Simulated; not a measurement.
# Lattice dynamics of HgS (Cinnabar, P3_221), part 2 of 2

Wanted: phonon frequencies of HgS (Cinnabar, P3_221) and what follows from them.

DFT PBEsol, scalar-relativistic, plane waves, PAW; PAW set soft_1.

So far. Step 3 (Tight relaxation): The largest force component left is 0.13 meV/Å and the pressure is 0.001 GPa, within the tolerances set. The cell now holds 23.28 Å³/atom. The relaxed cell has a = 4.140, c = 9.409 Å (conventional setting).

## Step 4: Zone-centre response

The zone centre is the only wavevector solved here; it holds the modes that light can see, as far as symmetry allows. The response to a homogeneous field gives the Born charges and the dielectric tensor.

input.yaml reads:

```yaml
crystal:
  lattice:
    - [4.1400077631, 0.0, 0.0]
    - [-2.0700038815, 3.5853518947, 0.0]
    - [0.0, 0.0, 9.4092379948]
  atoms:
    - { symbol: Hg, position: [0.7105566484, 0.0, 0.6666666667] }
    - { symbol: Hg, position: [0.0, 0.7105566484, 0.3333333333] }
    - { symbol: Hg, position: [0.2894433516, 0.2894433516, 0.0] }
    - { symbol: S, position: [0.4994976753, 0.0, 0.1666666667] }
    - { symbol: S, position: [0.0, 0.4994976753, 0.8333333333] }
    - { symbol: S, position: [0.5005023247, 0.5005023247, 0.5] }
kpoints:
  mp_grid: { grid: [9, 9, 4] }
hamiltonian:
  xc: pbesol
  pseudopotentials: { kind: paw, paw: { folder: soft_1 }, xc_functional: pbe }
scf:
  occupations: { method: fixed }
output:
  eigenvalues: true
phonons:
  method: dfpt
  dielectric: true
  rigid_motions: translations
```

On the command line:

```
> dft run input.yaml --threads 8 --pin off --max-ram 15360MiB --backend cpu --events-out ev --progress --plain --runs-dir out
```

Numbers of over 12 decimals in the logs are rounded to 6 here.

The program printed:

```text
[...]
Crystal: 6 atoms, lattice volume = 139.665 Å³
Basis set: ecut = 420 eV, 2683 PW (Γ), exchange–correlation on 60×60×144 points (8 copies of the dense FFT grid, shifted against one another)
Bands: 47, of which v1, the nominal top of the filled ones, is band 39 counted from 1 (38 counted from 0)
Symmetry: 6 space group operations
k-points: 163 of 324 (irreducible under 1 space group operation, time reversal used)
[...]
SCF iter   1: F=—  HF=-43665.897668 eV  |F-HF|=—  |Δ(HF+E_count)|=         —  Δρ=2.80e-2  dr2=9.55e-1  ethr=3.10e-3  ⟨swp⟩=5.0  Hψ=27364  notcnv=0  defer=969
[...]
SCF iter  10: F=-43665.658212 eV  HF=-43665.658212 eV  |F-HF|=1.46e-11  |Δ(HF+E_count)|=  4.37e-11  Δρ=8.08e-8  dr2=8.15e-12  ethr=1.00e-12  ⟨swp⟩=16.2  Hψ=54033  notcnv=0
SCF 1 converged in 10 iterations: F = -43665.658212 eV  dr2 = 8.15e-12
[...]
NSCF: frozen V_eff on 6 k-points
DFPT response loops at Γ: preconditioner auto → Resta (q_TF=auto, 2.476 Å⁻¹)  ε∞=7.0 (no band partly filled); β = 1.00, the filter's whole step (`scf.mixing.beta` (0.50) is not read by the response loops at its default; to damp them type it under 1.00, their step now; it binds the ground state too); Broyden in place of MSR1
── the response to a field inside a basis, on 10×10×4 k-points: an SCF that follows is theirs, and a resumed run solves both again ──
Bands: 40, of which v1, the nominal top of the filled ones, is band 39 counted from 1 (38 counted from 0)
k-points: 110 of 400 (irreducible under 2 space group operations, time reversal used)
[...]
Eigensolver: Dense (110 Hₖ)
SCF iter   1: F=—  HF=-43665.563131 eV  |F-HF|=—  |Δ(HF+E_count)|=         —  Δρ=2.30e-4  dr2=1.90e-5  ethr=1.00e-1
[...]
SCF iter   4: F=-43665.563146 eV  HF=-43665.563146 eV  |F-HF|=9.46e-9  |Δ(HF+E_count)|=   8.05e-8  Δρ=2.99e-6  dr2=1.49e-8  ethr=3.06e-10
SCF 1 converged in 4 iterations: F = -43665.563146 eV  dr2 = 1.49e-8
[...]
SCF converged after 10 iterations
Free energy (F): -43665.658212 eV
[...]
Internal energy: -43665.658212 eV  (E = F + TS)
E sigma→0 (E₀):  -43665.658212 eV
Fermi energy:    8.995527 eV
[...]
--- Band table (eV; the first three rows and the last of 163) ---
  k-point 0: bands = [... 35 lower, 7.5733, 8.6336, 8.9625, 8.9625, 10.2297, 12.1492, 12.1492, 13.8108, ... 4 higher]
  k-point 1: bands = [... 35 lower, 7.6937, 8.7993, 8.9232, 8.9936, 10.4885, 11.8395, 11.9603, 13.6387, ... 4 higher]
  k-point 2: bands = [... 35 lower, 7.6507, 8.9073, 8.9626, 8.9626, 11.1479, 11.1479, 11.8115, 13.6384, ... 4 higher]
  k-point 162: bands = [... 35 lower, 7.1097, 7.8480, 8.1278, 8.3786, 11.0319, 11.4149, 12.4091, 12.8883, ... 4 higher]
--- Phonons (Γ-DFPT): 6 representative perturbations + reference, on 163 of 324 k-points (Σ response iterations 21) ---
  k mesh reduced under 1 symmetry operation, with k and −k counted as one. Each operation leaves every solved perturbation unchanged. A smaller set is not considered because the run solves the response to a homogeneous field
  ASR residual: 4.838e-5 → 0.000e0 eV/Å²; symmetrization residual: 1.200e-5 eV/Å²
  ASR residual per site (eV/Å²): 3.35e-5 3.35e-5 3.35e-5 4.84e-5 4.70e-5 4.70e-5
  Γ frequencies (cm⁻¹): 0.00 0.00 0.00 31.28 41.49 42.05 42.05 82.61 82.61 104.25 104.97 104.97 247.27 270.91 270.91 326.26 326.26 329.10
  ε∞ (high-frequency dielectric tensor):
        8.577343    -0.000000    -0.000000
       -0.000000     8.577343     0.000000
       -0.000000     0.000000    10.528545
  ε⁰ (static dielectric tensor: ions relaxed, cell fixed):
       19.004965    -0.000000     0.000000
       -0.000000    19.004965    -0.000000
        0.000000    -0.000000    28.724761
  ε⁰ − ε∞ (ionic part):
       10.427622    -0.000000     0.000000
       -0.000000    10.427622    -0.000000
        0.000000    -0.000000    18.196215
  softest optical mode at Γ: 31.28 cm⁻¹; the repairs (sum rule, projections) moved no ω² at Γ by more than (1.51 cm⁻¹)²
  Born effective charges Z* (e; rows j = field, columns β = displacement):
    site 0:
         1.55946    0.00000   -0.00000
         0.00000    2.40008   -0.13477
         0.00000    0.43071    2.30111
    site 1:
         2.18993    0.36400    0.11672
         0.36400    1.76962    0.06739
        -0.37301   -0.21536    2.30111
    site 2:
         2.18993   -0.36400   -0.11672
        -0.36400    1.76962    0.06739
         0.37301   -0.21536    2.30111
    site 3:
        -1.61148   -0.00000   -0.00000
        -0.00000   -2.34806   -0.20870
        -0.00000   -0.25197   -2.30111
    site 4:
        -2.16391   -0.31895    0.18074
        -0.31895   -1.79563    0.10435
         0.21821    0.12599   -2.30111
    site 5:
        -2.16391    0.31895   -0.18074
         0.31895   -1.79563    0.10435
        -0.21821    0.12599   -2.30111
  Z* charge neutrality: 3.693e-3 e pre-enforcement
  solved inside a basis spanned on kpoints, on 10×10×4 k-points, its susceptibility summed on 14×14×6: ε∞ is read to err by 3.3e-2, Z* by 2.3e-2 e (field_mesh: kpoints solves on kpoints); Z* is corrected for what the basis lacks
  optical modes at Γ without the LO–TO term, one row a degenerate level:
      ω (cm⁻¹)  modes    IR ((D/Å)²/amu)
         31.28      1             0.5978
         41.49      1             0.0000
         42.05      2             0.0946
         82.61      2             2.2287
        104.25      1             5.5786
        104.97      2             9.8131
        247.27      1             0.0000
        270.91      2             4.0172
        326.26      2             4.2821
        329.10      1             7.2830
  optical modes at Γ + LO–TO along q̂ = [1.0000, 0.0000, 0.0000]:
      ω (cm⁻¹)  modes    IR ((D/Å)²/amu)
         31.28      1             0.5978
         41.49      1             0.0000
         42.05      1             0.0473
[...]
optical modes at Γ + LO–TO along q̂ = [0.0000, 1.0000, 0.0000]:
      ω (cm⁻¹)  modes    IR ((D/Å)²/amu)
[...]
329.10      1             7.2830
        333.50      1             3.2879
  optical modes at Γ + LO–TO along q̂ = [0.0000, 0.0000, 1.0000]:
      ω (cm⁻¹)  modes    IR ((D/Å)²/amu)
         37.71      1             0.1532
         41.49      1             0.0000
         42.05      2             0.0946
         82.61      2             2.2287
        104.97      2             9.8131
        135.81      1             4.7518
        247.27      1             0.0000
        270.91      2             4.0172
        326.26      2             4.2821
        346.14      1             8.5545
```

Wall time 2.7 min (8 threads of Arm Neoverse V2, shared host); peak memory 3.9 GiB.

In the SCF lines HF is the Harris–Foulkes energy and dr2 the Hartree energy of the density residual, in eV; the loop may stop once dr2 is under the threshold and the program's other checks hold. Hψ counts applications of the Hamiltonian.

Numbers from this step:

* sum-rule residual before enforcement: 4.84e-5 eV/Å²
* miss of the charge sum rule: 0.003693 e
* estimated error of the dielectric tensor: 0.03328
* estimated error of the Born charges: 0.02339 e
* point group: 32
* highest optical mode at the zone centre (no LO-TO term): 329.1 cm⁻¹
* lowest optical zone-centre mode: 31.28 cm⁻¹
* mean high-frequency dielectric constant: 9.228
* largest Born charge (third of the trace): 2.087 e
* mean static dielectric constant: 22.24
* top of the zone-centre spectrum with the field: 346.1 cm⁻¹

Without the LO-TO term. Patterns of degenerate modes are one choice out of their space. Modes at Γ, with each element's share of the kinetic energy:

| mode | frequency (cm⁻¹) | symmetry | Hg % | S % |
| --- | --- | --- | --- | --- |
| 1 | 0.0 | acoustic | 86 | 14 |
| 2 | 0.0 | acoustic | 86 | 14 |
| 3 | 0.0 | acoustic | 86 | 14 |
| 4 | 31.3 | A2 | 90 | 10 |
| 5 | 41.5 | A1 | 99 | 1 |
| 6 | 42.0 | E | 97 | 3 |
| 7 | 42.0 | E | 97 | 3 |
| 8 | 82.6 | E | 88 | 12 |
| 9 | 82.6 | E | 88 | 12 |
| 10 | 104.2 | A2 | 4 | 96 |
| 11 | 105.0 | E | 6 | 94 |
| 12 | 105.0 | E | 6 | 94 |
| 13 | 247.3 | A1 | 1 | 99 |
| 14 | 270.9 | E | 10 | 90 |
| 15 | 270.9 | E | 10 | 90 |
| 16 | 326.3 | E | 13 | 87 |
| 17 | 326.3 | E | 13 | 87 |
| 18 | 329.1 | A2 | 19 | 81 |

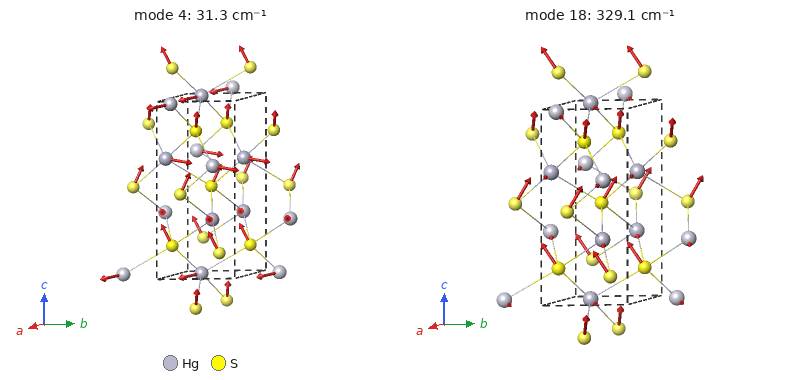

Displacement patterns of modes 4 and 18 at Γ; arrows are exaggerated. Some periodic images of atoms are drawn too.

Optical modes at the zone centre, without and with the macroscopic field of the longitudinal modes; each column is sorted by frequency, so a row need not hold one and the same mode. Modes with and without the field, by row:

| rank among optical modes | no field (cm⁻¹) | q along (1, 0, 0) (cm⁻¹) | q along (0, 0, 1) (cm⁻¹) |
| --- | --- | --- | --- |
| 1 | 31.3 | 31.3 | 37.7 |
| 2 | 41.5 | 41.5 | 41.5 |
| 3 | 42 | 42 | 42 |
| 4 | 42 | 42.5 | 42 |
| 5 | 82.6 | 82.6 | 82.6 |
| 6 | 82.6 | 86 | 82.6 |
| 7 | 104.2 | 104.2 | 105 |
| 8 | 105 | 105 | 105 |
| 9 | 105 | 141.9 | 135.8 |
| 10 | 247.3 | 247.3 | 247.3 |
| 11 | 270.9 | 270.9 | 270.9 |
| 12 | 270.9 | 277.6 | 270.9 |
| 13 | 326.3 | 326.3 | 326.3 |
| 14 | 326.3 | 329.1 | 326.3 |
| 15 | 329.1 | 333.5 | 346.1 |

Born charge (rows field, columns displacement) (e), principal values of the symmetric part by kind of site:

| atom | atoms with these values | low | middle | high | mean |
| --- | --- | --- | --- | --- | --- |
| Hg1 | 3 | 1.56 | 2.19 | 2.51 | 2.09 |
| S4 | 3 | -2.56 | -2.09 | -1.61 | -2.09 |

In full for Hg1:

```
 1.56  0.00  0.00
 0.00  2.40 -0.13
 0.00  0.43  2.30
```

High-frequency dielectric tensor:

```
 8.58  0.00  0.00
 0.00  8.58  0.00
 0.00  0.00 10.53
```

Static dielectric tensor (ions relaxed, fixed cell):

```
19.00  0.00  0.00
 0.00 19.00  0.00
 0.00  0.00 28.72
```

Transverse modes. Lines of the infrared spectrum (strongest = 100):

| position (cm⁻¹) | lines merged | relative intensity |
| --- | --- | --- |
| 31 | 1 | 6.1 |
| 42 | 2 | 1.0 |
| 83 | 1 | 23 |
| 104 | 1 | 57 |
| 105 | 1 | 100 |
| 247 | 1 | 0.0 |
| 271 | 1 | 41 |
| 326 | 1 | 44 |
| 329 | 1 | 74 |

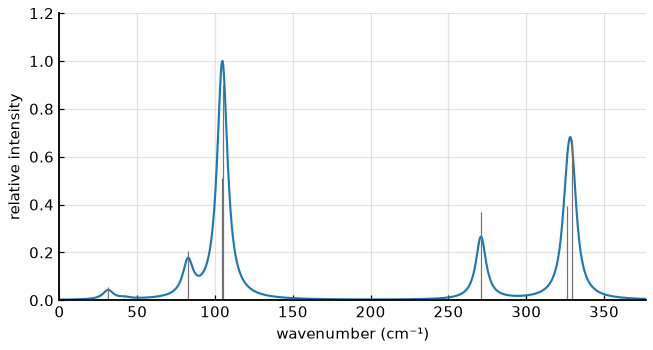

The infrared spectrum, broadened with Lorentzians of width 8 cm⁻¹; bars mark the lines.

Before it was imposed, the acoustic sum rule was missed by 4.8e-5 eV/Å² and the charge sum rule by 0.0037 e. Small misses are needed for a sound result but don't prove that mesh and cutoff are converged. The lowest optical mode is real, 31.3 cm⁻¹.

## Step 5: Summary of results

| Item | Value |
| --- | --- |
| space group after relaxation (within 0.01 Å) | P3_221 |
| volume per atom | 23.3 Å³ |
| gap on the k-mesh | 1.23 eV |
| highest optical mode at the zone centre (no LO-TO term) | 329 cm⁻¹ |
| top of the zone-centre spectrum with the field | 346 cm⁻¹ |
| lowest optical zone-centre mode | 31.3 cm⁻¹ |
| mean high-frequency dielectric constant | 9.23 |
| mean static dielectric constant | 22.2 |
| largest Born charge (third of the trace) | 2.09 e |
| imaginary modes at Γ (the only wavevector solved) | none |

What this shows: The structure is stable against zone-centre distortions, since no mode there is imaginary; other wavevectors were not solved, so zone-boundary instabilities are untested. Without the field, the optical modes at Γ span 31 to 329 cm⁻¹. No dispersion was computed. The highest mode in this list at Γ, 329.1 cm⁻¹, is mostly motion of S (81 % of the kinetic energy). With the macroscopic field of the longitudinal modes the top of the zone-centre spectrum lies at 346 cm⁻¹, against 329 cm⁻¹ without it. Lattice motion raises the mean dielectric constant from 9.228 to 22.24. The strongest infrared line is at 105 cm⁻¹. Spin-orbit coupling is left out, which can matter for the heavy elements here. The PAW files were made for PBE and serve the other functionals too. These are harmonic frequencies at zero temperature: anharmonic shifts, linewidths and thermal expansion are left out.

[Logs are printed without paths, hosts, clocks, repeated set-up lines and the standing remarks that a program may print on its own settings, such as how far it seeks lower states.]

[Hosts, paths, dates, database ids (printed as entryN), source tags and the programs' standing remarks are cut or masked in the printed files.]
